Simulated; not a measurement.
**Run report: LaRuSi3, single-point calculation**

LaRuSi3 (5 atoms in the cell), computed with DFT PBEsol, scalar-relativistic, plane waves, PAW, no spin polarisation.

The structure derives from a Materials Project entry. Figures and captions count atoms from 1; the log counts them from 0 in places.

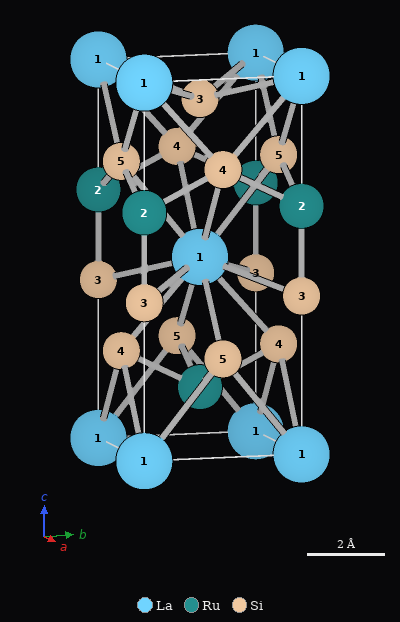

*The structure (ball-and-stick view of the cell 2 times as large as that of the calculation, set on its symmetry axes, seen slightly off an axis; atoms are numbered from 1 in the order of the input). An atom can appear more than once, as a periodic image.*

**Input file**
```yaml
crystal:
  lattice:
    - [-2.13981444, 2.13981444, 4.99878558]
    - [2.13981444, -2.13981444, 4.99878558]
    - [2.13981444, 2.13981444, -4.99878558]
  atoms:
    - { symbol: La, position: [0.99929371, 0.99929371, 0.0] }
    - { symbol: Ru, position: [0.65565031, 0.65565031, 0.0] }
    - { symbol: Si, position: [0.41772753, 0.41772753, 0.0] }
    - { symbol: Si, position: [0.26066472, 0.76066472, 0.5] }
    - { symbol: Si, position: [0.76066472, 0.26066472, 0.5] }
basis:
  ecutwfc: 420
kpoints:
  mp_grid: { grid: [6, 6, 6] }
hamiltonian:
  xc: pbesol
scf:
  occupations: { method: gaussian, width: 0.1 }
output:
  forces: true
  stress: true
  eigenvalues: true
```

Launch command:
```bash
dft run input.yaml --threads 8 --pin off --max-ram 14336MiB --backend cpu --events-out ev --progress --plain --runs-dir out
```

**Log**
```
Engine: dft, aarch64-unknown-linux-gnu
Pseudopotentials: kind: paw
Pseudopotential: La, paw, valence charge 11, recommended cutoff 420 eV (normal), La.paw
Pseudopotential: Ru, paw, valence charge 16, recommended cutoff 420 eV (normal), Ru.paw
Pseudopotential: Si, paw, valence charge 4, recommended cutoff 420 eV (normal), Si.paw
Functional definition: PBEsol
  exchange = pbesol_x
  correlation = pbesol_c
Crystal: 5 atoms, lattice volume = 91.554 Å³
Basis set: ecut = 420 eV, 1769 PW (Γ), exchange–correlation on 80×80×80 points (8 copies of the dense FFT grid, shifted against one another)
Bands: 25, of which v1, the nominal top of the filled ones, is band 20 counted from 1 (19 counted from 0)
Symmetry: 8 space group operations
Space group: I4mm (ITA 107), of the structure as read, at distance tolerance 4.5e-5 Å
k-points: 30 of 216 (time reversal used)
Non-local potential: La, projectors of the file, l = 0: 3, l = 1: 2, l = 2: 2, l = 3: 3
Non-local potential: Ru, projectors of the file, l = 0: 3, l = 1: 2, l = 2: 2, l = 3: 1
Non-local potential: Si, projectors of the file, l = 0: 2, l = 1: 2, l = 2: 2
PAW form: soft (Blöchl's): semilocal exchange-correlation on the pseudo side does not see the compensation charge
PAW frozen core: La, regenerated for the run's functional, and the local potential with it (the file was generated under x = pbe(κ = 0.804, μ = 0.2195149727645171), c = pbe(β = 0.06672455060314922))
PAW frozen core: Ru, regenerated for the run's functional, and the local potential with it (the file was generated under x = pbe(κ = 0.804, μ = 0.2195149727645171), c = pbe(β = 0.06672455060314922))
PAW frozen core: Si, regenerated for the run's functional, and the local potential with it (the file was generated under x = pbe(κ = 0.804, μ = 0.2195149727645171), c = pbe(β = 0.06672455060314922))
PAW one-centre angular grid: La, 590 points (default); XC on 64 Gauss nodes
PAW one-centre angular grid: Ru, 590 points (default); XC on 64 Gauss nodes
PAW one-centre angular grid: Si, 110 points (default); XC on 64 Gauss nodes
Initial density: superposition of atomic densities (neutral atoms: chi_scale 0, normalization atom), corrected by the library's trained network
Initial wavefunctions: pseudopotential atomic-orbital guess
Functional: x = pbesol(κ = 0.804, μ = 0.12345679012345678), c = pbesol(β = 0.046)
SCF iter   1: F=—  HF=-13846.086670 eV  |F-HF|=—  |Δ(HF+E_count)|=         —  Δρ=5.02e-3  dr2=3.15e-2  ethr=1.77e-3  ⟨swp⟩=5.6  Hψ=3363  notcnv=0
preconditioner: auto → Kerker (q_TF=auto, 2.367 Å⁻¹)  [metal: Δε(μ)=0.050 eV  Ē_g=8.201 eV  σ=0.100 eV  W_gap=0.27  n_scr=14 (ndim 8)  ℏωp=20.9 eV  f_vac=0.000  D(μ)=1.70/eV (n_scr^D=10)]
SCF iter   2: F=—  HF=-13846.083405 eV  |F-HF|=—  |Δ(HF+E_count)|=   3.26e-3  Δρ=2.49e-3  dr2=7.80e-3  ethr=8.08e-5  ⟨swp⟩=1.5  Hψ=1073  notcnv=0  defer=5
SCF iter   3: F=—  HF=-13846.082287 eV  |F-HF|=—  |Δ(HF+E_count)|=   1.12e-3  Δρ=4.80e-4  dr2=3.57e-4  ethr=2.00e-5  ⟨swp⟩=2.1  Hψ=958  notcnv=0  defer=7
SCF iter   4: F=—  HF=-13846.082217 eV  |F-HF|=—  |Δ(HF+E_count)|=   7.02e-5  Δρ=8.91e-5  dr2=7.81e-6  ethr=9.16e-7  ⟨swp⟩=2.0  Hψ=1159  notcnv=0  defer=7
SCF iter   5: F=—  HF=-13846.082216 eV  |F-HF|=—  |Δ(HF+E_count)|=   7.56e-7  Δρ=2.12e-5  dr2=6.19e-7  ethr=2.00e-8  ⟨swp⟩=2.2  Hψ=1223  notcnv=0  defer=7
SCF iter   6: F=-13846.082216 eV  HF=-13846.082216 eV  |F-HF|=5.45e-9  |Δ(HF+E_count)|=   6.44e-8  Δρ=4.99e-6  dr2=2.63e-8  ethr=2.56e-10  ⟨swp⟩=10.0  Hψ=3717  notcnv=0
SCF 1 converged in 6 iterations: F = -13846.082216 eV  dr2 = 2.63e-8
  greatest PAW one-centre occupation: 0.999 electrons in one spin orbital (limit 2), on the Ru atom at site 1 (counted from 0), in its partial waves of l = 0
SCF converged after 6 iterations
Free energy (F): -13846.082216 eV
Harris-Foulkes:  -13846.082216 eV  (|F-HF|=5.45e-9)
Internal energy: -13846.073716 eV  (E = F + TS)
E sigma→0 (E₀):  -13846.077966 eV
Entropy (-TS):   -0.008500 eV (-1.700 meV/atom)
Fermi energy:    12.321483 eV
--- Per-component energies (eV) ---
  E_band       = -160.957258
  E_kinetic    = 832.542126
  E_local      = -2624.041365  (includes V_loc(G=0)·N_el)
  E_nonlocal   = 518.938825
  E_hartree    = 968.969754
  E_xc         = -495.367991
  E_vxc        = -530.990318  (∫ρ·V_xc dr)
  E_paw        = -10224.979019  (= ΣΔE_a)
  E_vpaw       = -295.346972  (= ΣTr[D̂ρ^β])
  E_aug_tail   = -0.000154  (compensation charges beyond the density's cutoff)
  E_ewald      = -2822.653378
  E_core_change = 0.517487  (= ΣΔE_core)
  E_smearing   = -0.008500  (= −TS)
  E_closure    = -0.000000  (closes the sum)
  Σ components = -13846.082216   (vs F -13846.082216, Δ=0.00e0)
--- Forces (eV/Å), atoms counted from 1 ---
  atom   1  La    -0.00000000     0.00000000    -0.08493890
  atom   2  Ru     0.00000000    -0.00000000     0.03699289
  atom   3  Si    -0.00000000    -0.00000000     0.19149661
  atom   4  Si    -0.00000000     0.00000000    -0.07176249
  atom   5  Si     0.00000000     0.00000000    -0.07176249
  max |Σ_I F_I| component: 2.56e-5 eV/Å
--- Stress (GPa, compression-positive) ---
       -4.180389       0.000000      -0.000000
        0.000000      -4.180389      -0.000000
       -0.000000       0.000000      -3.847863
  P = ⅓ Tr σ = -4.0695 GPa (-40.695 kbar)
--- Band table (eV; the first three rows and the last of 30) ---
  k-point 0: bands = ["-59.5991", "-29.6903", "-29.6903", "-29.6813", "-19.6550", "-3.5930", "-3.3554", "-3.3554", "1.3003", "6.2134", "6.5088", "8.0341", "8.0341", "9.1737", "9.5988", "10.4334", "10.6655", "11.5893", "11.5893", "12.9356", "12.9356", "14.0417", "14.6559", "14.7805", "14.8737"]
  k-point 1: bands = ["-59.5991", "-29.6914", "-29.6913", "-29.6810", "-19.6464", "-3.5753", "-3.4646", "-3.4290", "1.8061", "5.6797", "6.1787", "7.6873", "8.4670", "9.5266", "10.0558", "10.4324", "10.5438", "11.2229", "11.7226", "12.0896", "12.7178", "14.2998", "14.7663", "14.8373", "14.8712"]
  k-point 2: bands = ["-59.5989", "-29.6933", "-29.6932", "-29.6804", "-19.6298", "-3.6282", "-3.5716", "-3.5221", "2.9585", "4.7822", "5.6347", "7.7193", "8.6947", "9.2336", "9.3575", "10.2717", "11.0272", "11.0923", "11.1786", "11.6257", "14.3214", "14.5547", "14.6889", "14.8525", "14.9807"]
  k-point 29: bands = ["-59.5991", "-29.6904", "-29.6904", "-29.6815", "-19.6527", "-3.7511", "-3.3602", "-3.3602", "2.1807", "4.9638", "6.1971", "8.4842", "8.4842", "8.6089", "10.5260", "10.6565", "10.6565", "10.7970", "12.6150", "13.4509", "13.4509", "14.0093", "14.1938", "14.6331", "14.9754"]
```

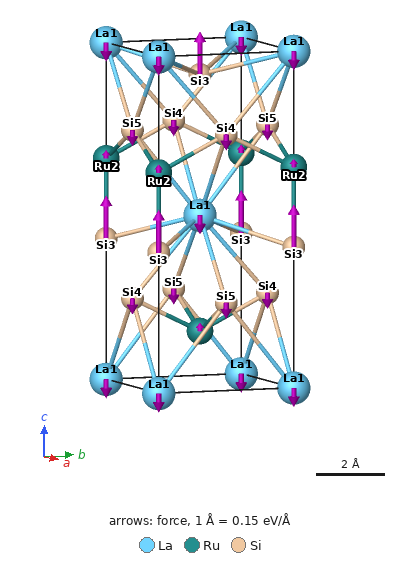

*Forces on the atoms as pink arrows (ball-and-stick view of the cell 2 times as large as that of the calculation, set on its symmetry axes, seen slightly off an axis; atoms are numbered from 1 in the order of the input).*

The largest act on Si3 (0.19 eV/Å); La1 (0.08 eV/Å); Si4, Si5 (0.07 eV/Å). The geometry is not a stationary point of this energy.

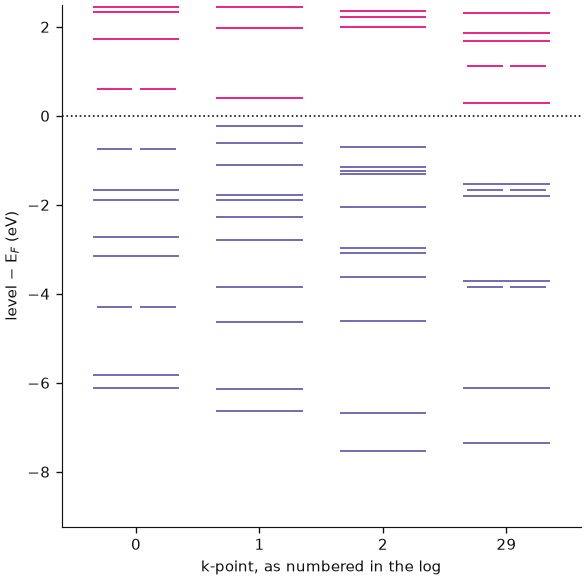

*Kohn–Sham levels near the Fermi level (dotted) at the few k-points that the log prints; levels within 0.02 eV of each other stand side by side.*

The system is metallic on the full mesh.

**Summary**

```csv
quantity,value
outcome,converged
space group (tolerance 0.01 Å),I4mm (107)
electrons treated,39
free energy,−13846.0822 eV
Fermi energy,12.321 eV
gap on the k-point mesh,none (metallic)
pressure,−4.07 GPa
largest force (length of the vector),0.191 eV/Å
hardware,"8 threads of Arm Neoverse V1, 24 GiB of memory available, shared host"
wall time,1.3 s (CPU time 8.4 s)
peak memory,0.46 GiB
```
